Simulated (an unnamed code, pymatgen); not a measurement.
# Lattice constants of VPt₃: measured and computed

VPt₃ (space group Pm3̄m, No. 221); a = 3.879 Å, as measured (Metallurgical Transactions 4, 455 (1973)). The cell and the atoms were relaxed at zero pressure with six functionals in the unnamed code.

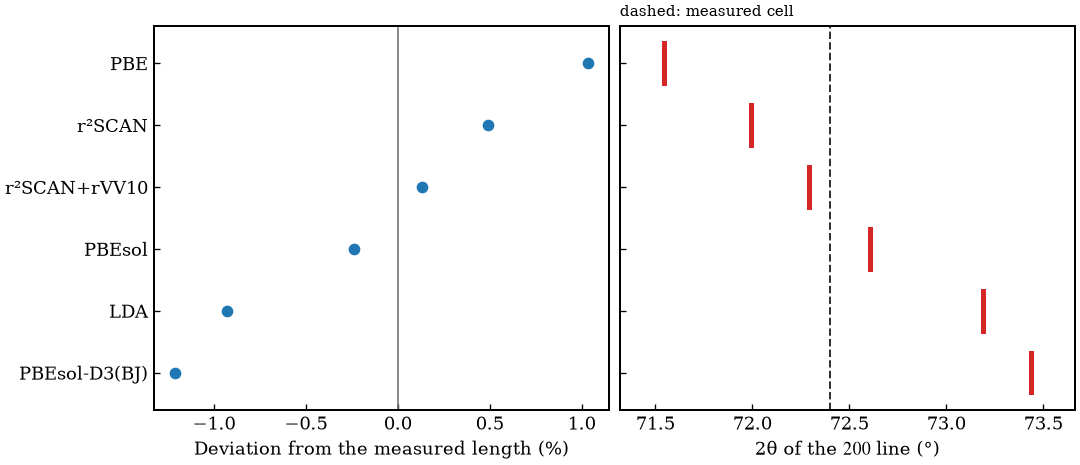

r²SCAN+rVV10 comes closest to the measured volume (+0.4 %); PBEsol-D3(BJ) gives the smallest cell (−3.6 %) and PBE the largest (+3.1 %). LDA, PBEsol and PBE follow in their usual order: LDA binds most strongly, PBE least. The dispersion correction in PBEsol-D3(BJ) makes the cell's volume 2.9 % smaller than with PBEsol alone. All calculations end in a ferromagnetic state. The spins were started parallel; another magnetic order, which wasn't tried, would change the cell. In a powder pattern that matters: with Cr Kα radiation (2.2910 Å) the (200) line stands at 72.40° for the measured cell and between 71.54° and 73.44° for the computed ones, a smaller cell giving the larger angle. The computed cells leave out thermal expansion and zero-point motion, which usually make a real cell slightly larger; the temperature of the measurement isn't recorded.

| functional | a (Å) | volume (%) |
| --- | --- | --- |
| measured | 3.879 |  |
| PBEsol-D3(BJ) | 3.832 | −3.6 |
| LDA | 3.843 | −2.8 |
| PBEsol | 3.870 | −0.7 |
| r²SCAN+rVV10 | 3.884 | +0.4 |
| r²SCAN | 3.898 | +1.5 |
| PBE | 3.919 | +3.1 |

Wall times of the underlying runs (VPt3), all on 4 threads of Intel Xeon Platinum 8375C at 2.90GHz (Ice Lake), shared host:

| program | run | level | atoms | k-mesh | cutoff | wall time |
| --- | --- | --- | --- | --- | --- | --- |
| pymatgen | X-ray powder pattern | – | – | – | – | 1.5 s |
| unnamed code | cell relaxation | PBEsol, spin-polarised | 4 | 9×9×9 | 420 eV | 13 s |
| unnamed code | cell relaxation | PBE, spin-polarised | 4 | 9×9×9 | 420 eV | 11 s |
| unnamed code | cell relaxation | LDA, spin-polarised | 4 | 9×9×9 | 420 eV | 11 s |
| unnamed code | cell relaxation | r2SCAN, spin-polarised | 4 | 9×9×9 | 500 eV | 26 s |
| unnamed code | cell relaxation | r2SCAN+rVV10, spin-polarised | 4 | 9×9×9 | 500 eV | 27 s |
| unnamed code | cell relaxation | PBEsol-D3(BJ), spin-polarised | 4 | 9×9×9 | 420 eV | 11 s |
